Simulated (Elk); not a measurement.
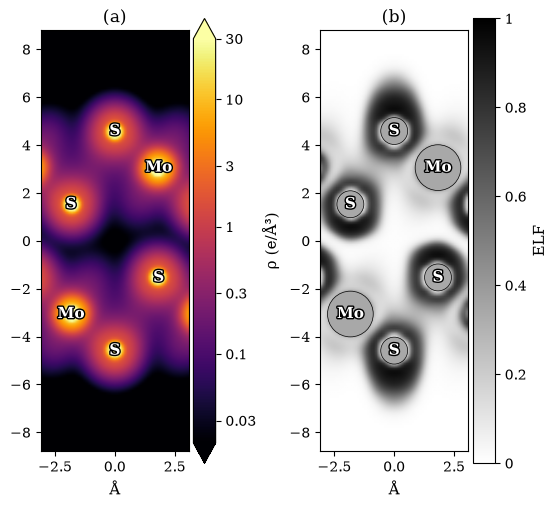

The picture shows: MoS$_{2}$ (slab). (a) electron density; (b) electron localisation function on the (110) plane of the calculation cell, a cut from vacuum to vacuum. Grey discs cover the atomic cores in the ELF map.

Not relaxed (largest force 1.1 eV/Å).

Theory: Kohn-Sham DFT of a periodic cell, PBE, APW+lo in Elk 11.2.3 (patched build).

The calculation treats all electrons.

### Describe what can be read from this map.

Atoms in the plane: S and Mo.
Mo–S (2.39 Å): ρ at the midpoint is about 0.59 e/Å³; the ELF peaks at about 0.80 in the valence shell of S, 0.9 Å from its nucleus, and is about 0.40 at the midpoint.
The density dies away to nearly zero in the vacuum.

Timing: the PBE single point behind this (6 atoms in its input) needed 58 s of wall time on 8 threads of Arm Neoverse V2. The command was `OMP_NUM_THREADS=8 elk`. The host was shared, so the time is rough.
